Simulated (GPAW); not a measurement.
# Optical response of CdO (Monteponite), part 2 of 2

Aim: the dielectric function of CdO (Monteponite), and the optical constants that follow from it.

GPAW 26.7.0; DFT, PBE, plane-wave PAW (GPAW data sets), scalar-relativistic, RPA, optical limit.

So far. Step 2 (Ground state): There are states at the Fermi level within the smearing, so the occupations stay smeared and the carriers get a Drude term.

### 4. Dielectric function, RPA

Transitions between filled and empty bands, summed over the zone, give the optical response, so mesh, band count and broadening shape it.

The induced potential is part of this response.

This step: DFT, PBE, plane-wave PAW (GPAW data sets), scalar-relativistic, RPA, optical limit (GPAW 26.7.0).

Input file df.py:

```python
from gpaw.response.df import DielectricFunction

df = DielectricFunction('full.gpw', frequencies={'type': 'nonlinear', 'domega0': 0.03, 'omega2': 8},
                        ecut=50,
                        eta=0.15,
                        nbands=24,
                        rate=0.05,
                        txt='df.txt')
for direction in ['x', 'z']:
    df.get_dielectric_function(xc='RPA', direction=direction, filename=f'df_{direction}.csv')
```

Command:

```
$ OMP_NUM_THREADS=1 python df.py
```

Numbers of over 12 decimals in the logs are rounded to 6 here.

What it wrote:

```text
Using integrator: PointIntegrator
NonLinearFrequencyDescriptor(from 0.000 to 58.501 eV, 485 points)
Nonperiodic BCs:  [False False False]
Using integrator: PointIntegrator
NonLinearFrequencyDescriptor(from 0.000 to 58.501 eV, 485 points)
Nonperiodic BCs:  [False False False]
Using integrator: PointIntegrator

Calculating chi0 body with:
    Ground state adapter containing:
    Number of spins: 1
    Number of kpoints: 2197
    Number of irreducible kpoints: 84
    Number of completely occupied states: 7
    Number of partially occupied states: 10

    Linear response parametrization:
    q_c: [0.0, 0.0, 0.0]
    Number of frequency points: 485
    Planewave cutoff: 50.0
    Number of bands: 24
    Number of planewaves: 15
    Broadening (eta): 0.15

Integrating chi0 body.

Symmetries of q_c:
    Direct symmetries (Uq -> q): 48
    Indirect symmetries (TUq -> q): 0
In total 48 allowed symmetries.

84 groups of equivalent kpoints. 96.176604% reduction.

Integral kind: spectral function

Calculating chi0 optical extensions with:
    Ground state adapter containing:
    Number of spins: 1
    Number of kpoints: 2197
    Number of irreducible kpoints: 84
    Number of completely occupied states: 7
    Number of partially occupied states: 10

    Linear response parametrization:
    Number of frequency points: 485
    Planewave cutoff: 50.0
    Number of bands: 24
    Number of planewaves: 15
    Broadening (eta): 0.15
Integrating chi0 head and wings.

Symmetries of q_c:
    Direct symmetries (Uq -> q): 48
    Indirect symmetries (TUq -> q): 0
In total 48 allowed symmetries.

84 groups of equivalent kpoints. 96.176604% reduction.

Integral kind: spectral function wings

Calculating drude chi0 with:
    Number of frequency points:485
    Plasma frequency decay rate: 0.05 eV

    Ground state adapter containing:
    Number of spins: 1
    Number of kpoints: 2197
    Number of irreducible kpoints: 84
    Number of completely occupied states: 7
    Number of partially occupied states: 10

Symmetries of q_c:
    Direct symmetries (Uq -> q): 48
    Indirect symmetries (TUq -> q): 0
In total 48 allowed symmetries.

84 groups of equivalent kpoints. 96.176604% reduction.

Integral kind: intraband
Plasma frequency:
[[1.06+0.j 0.  +0.j 0.  +0.j]
 [0.  +0.j 1.06+0.j 0.  -0.j]
 [0.  +0.j 0.  -0.j 1.06+0.j]]
```

Elapsed: 6.8 s, on 1 thread of Arm Neoverse V2, shared host; peak memory 0.22 GiB.

Some rows of df_x.csv (energy; Re and Im without local fields; Re and Im with them):

```text
0.000000, 457.909107, 0.000000, 457.820090, 0.000000
0.429336, 0.643824, 1.522868, 0.555798, 1.523176
0.878195, 5.447232, 0.372293, 5.361950, 0.373867
1.347938, 7.335931, 1.031239, 7.259774, 1.039803
1.840057, 6.791396, 2.161070, 6.708497, 2.184263
2.356191, 6.981493, 3.047638, 6.897448, 3.089138
2.898142, 5.721507, 2.367168, 5.599835, 2.401084
3.467895, 4.993943, 3.391637, 4.840487, 3.446939
4.067647, 4.711773, 4.161408, 4.518528, 4.211031
4.699832, 3.773724, 4.381666, 3.528149, 4.388239
5.367152, 3.407879, 3.223409, 3.117931, 3.173089
6.072622, 3.810532, 3.348983, 3.458710, 3.141235
6.819608, 1.011983, 4.023367, 0.925563, 3.935503
7.611886, 2.372356, 2.832297, 2.156741, 2.658294
8.453705, 1.245267, 3.729130, 1.325841, 3.549588
9.349861, 0.875705, 2.415311, 0.734318, 2.371355
10.305790, 2.360167, 2.823116, 2.128504, 2.480083
11.327680, 2.345147, 3.115687, 2.230214, 2.609518
12.422601, 0.051355, 3.402840, 0.402078, 3.298180
13.598673, -0.757382, 2.263747, -0.688600, 2.360364
```

The Im ε, E ∥ x or z has structure finer than the step of the table below, so its rows give means over 1 eV, whole bins alone (the curve runs from 0.305 to 14.0 eV). Peaks (eV: height): 2.6: 4.01, 3.2: 4.19, 4.3: 4.56, 6.6: 5.39, 8.3: 3.83, 8.9: 3.84, 11.8: 4.05.

Sum at mesh points, not converged in k. Im ε, E ∥ x or z against photon energy; means over each step:

```
photon energy (eV)  Im ε, E ∥ x or z
                 1             0.707
                 2              2.51
                 3              3.51
                 4              4.13
                 5              3.84
                 6              3.71
                 7              3.69
                 8              3.17
                 9              3.08
                10              2.16
                11              2.58
                12              3.63
                13              3.22
```

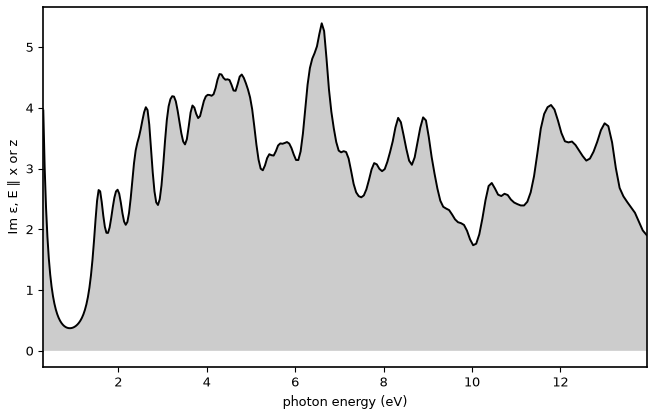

Im ε, E ∥ x or z, plotted against photon energy.

Values under 1 per cm are given as 1; sum at mesh points, not converged in k. The absorption coefficient, E ∥ x or z by photon energy:

```
photon energy (eV)  absorption coefficient, E ∥ x or z (1/cm)
                 1                                       8175
                 2                                      1.0e5
                 3                                      1.7e5
                 4                                      3.6e5
                 5                                      5.5e5
                 6                                      4.9e5
                 7                                      7.5e5
                 8                                      7.1e5
                 9                                      1.1e6
                10                                      6.7e5
                11                                      9.0e5
                12                                      1.5e6
                13                                      1.8e6
```

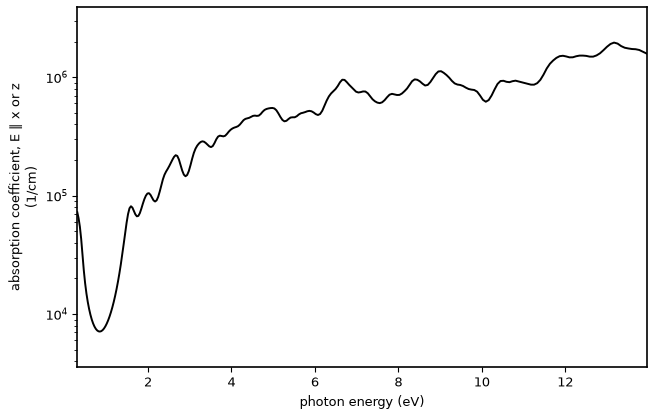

Absorption coefficient, E ∥ x or z against photon energy.

The loss function −Im 1/ε at q → 0, E ∥ x or z has structure finer than the step of the table below, so its rows give means over 1 eV, whole bins alone (the curve runs from 0.305 to 14.0 eV). Peaks (eV: height): 0.4: 0.579, 5.1: 0.204, 7.3: 0.296, 9.6: 0.385.

Sum at mesh points, not converged in k. The loss function −Im 1/ε at q → 0, E ∥ x or z by energy loss; means over each step:

```csv
energy loss (eV),"loss function −Im 1/ε at q → 0, E ∥ x or z"
1,0.0275
2,0.0509
3,0.0831
4,0.108
5,0.164
6,0.149
7,0.242
8,0.222
9,0.300
10,0.319
11,0.263
12,0.255
13,0.302
```

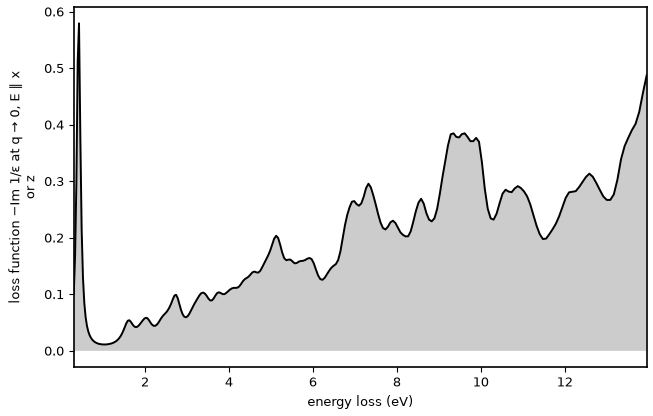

Loss function −Im 1/ε at q → 0, E ∥ x or z against energy loss.

The Im ε, E ∥ x or z has structure finer than the step of the table below, so its rows give means over 1 eV, whole bins alone (the curve runs from 0.305 to 14.0 eV). Peaks (eV: height): without local fields 2.6: 3.95, 3.2: 4.13, 4.8: 4.55, 6.6: 5.62, 8.3: 4.14, 8.9: 3.95, 11.7: 4.61; with local fields 2.6: 4.01, 3.2: 4.19, 4.3: 4.56, 6.6: 5.39, 8.3: 3.83, 8.9: 3.84, 11.8: 4.05.

Sum at mesh points, not converged in k. Table of Im ε, E ∥ x or z by photon energy; means over each step:

```csv
photon energy (eV),without local fields,with local fields
1,0.703,0.707
2,2.48,2.51
3,3.46,3.51
4,4.08,4.13
5,3.85,3.84
6,3.92,3.71
7,3.82,3.69
8,3.42,3.17
9,3.15,3.08
10,2.37,2.16
11,3.01,2.58
12,3.96,3.63
13,3.17,3.22
```

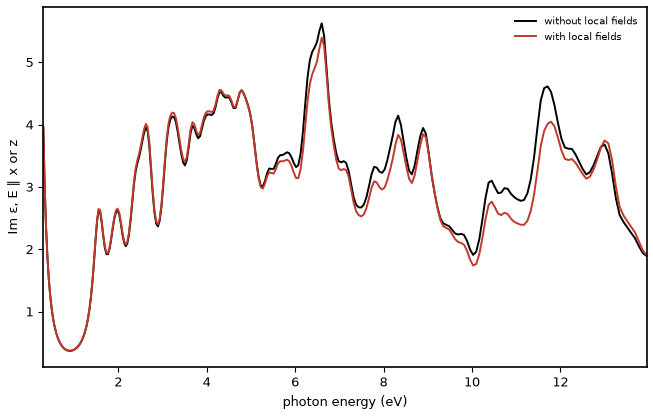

Im ε, E ∥ x or z against photon energy.

The reflectivity at normal incidence, E ∥ x or z has structure finer than the step of the table below, so its rows give means over 1 eV, whole bins alone (the curve runs from 0.305 to 14.0 eV). Peaks (eV: height): 2.4: 22.9, 3.1: 23.0, 6.7: 26.9, 8.4: 20.5, 9.0: 22.8, 13.3: 32.8.

Sum at mesh points, not converged in k. Table of reflectivity at normal incidence, E ∥ x or z by photon energy; means over each step:

| photon energy (eV) | reflectivity at normal incidence, E ∥ x or z (%) |
| --- | --- |
| 1 | 16.5 |
| 2 | 21.2 |
| 3 | 21.1 |
| 4 | 21.6 |
| 5 | 19.3 |
| 6 | 18.9 |
| 7 | 20.1 |
| 8 | 16.7 |
| 9 | 18.8 |
| 10 | 12.0 |
| 11 | 13.8 |
| 12 | 21.9 |
| 13 | 26.8 |

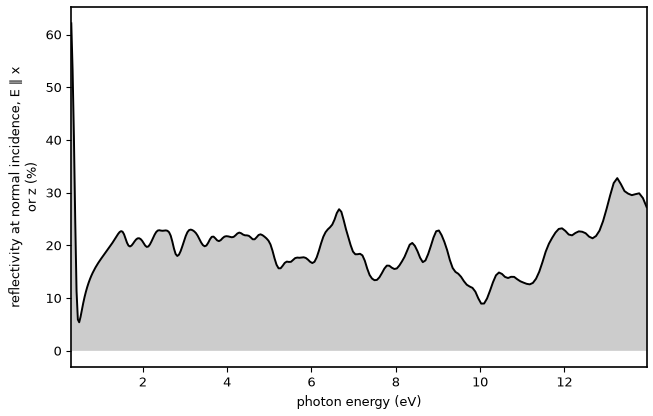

Reflectivity at normal incidence, E ∥ x or z, plotted against photon energy.

From ε follow the optical constants at some laser and lamp lines:

| wavelength (nm) | n | k | R (%) | 1/α |
| --- | --- | --- | --- | --- |
| 1550 | 2.23 | 0.089 | 14.6 | 1.4 µm |
| 800 | 2.68 | 0.489 | 22.2 | 130 nm |
| 532 | 2.69 | 0.538 | 22.6 | 79 nm |
| 450 | 2.29 | 0.696 | 19.0 | 51 nm |
| 365 | 2.32 | 0.800 | 20.4 | 36 nm |
| 308 | 2.33 | 0.905 | 21.7 | 27 nm |
| 248 | 1.89 | 1.081 | 20.6 | 18 nm |

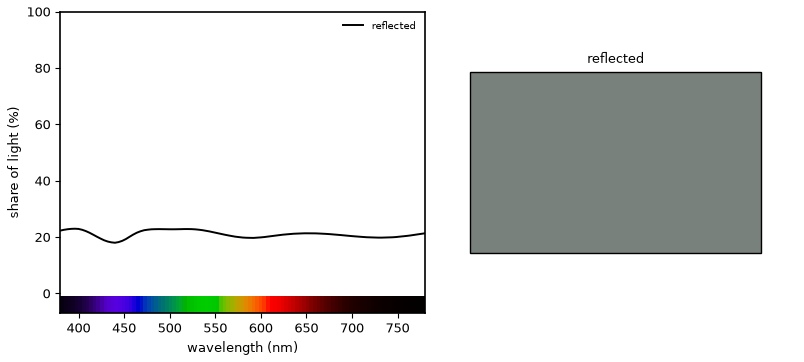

Light reflected across the visible range, with the colour that it makes of daylight (sRGB).

In reflection the computed colour is grey: x = 0.309, y = 0.339, luminous reflectivity 21 %.

### 5. Outcome

In words: At this level (PBE, RPA) CdO is a metal. The mesh is too coarse to trust the carriers' weight, the reflectivity or the colour to better than tens of per cent. In reflection the computed colour is grey: x = 0.309, y = 0.339, luminous reflectivity 21 %. The carriers' damping of 0.05 eV is typed, not computed; it shapes the response at the lowest energies. In this version of GPAW the matrix elements of the optical limit are incomplete, which can lower ε − 1 by up to a tenth where first-row anions or d states rule, and shift it by more in d metals. GPAW's carrier term has the form −ωp²/(ω + i·rate)², which damps like twice the rate and fails at low energy, so the curves leave the lowest energies out. The sum runs over mesh points 0.18 Å⁻¹ apart with no interpolation, so peaks are partly noise of the mesh, and the Drude plasma energy, a sum over the Fermi surface, isn't converged.

[Machine, clock and banner lines and Python warnings are left out of the logs.]

[Logs are printed without paths, hosts, clocks, repeated set-up lines and the standing remarks that a program may print on its own settings, such as how far it seeks lower states.]

[Hosts, paths, dates, database ids (printed as entryN), source tags and the programs' standing remarks are cut or masked in the printed files.]
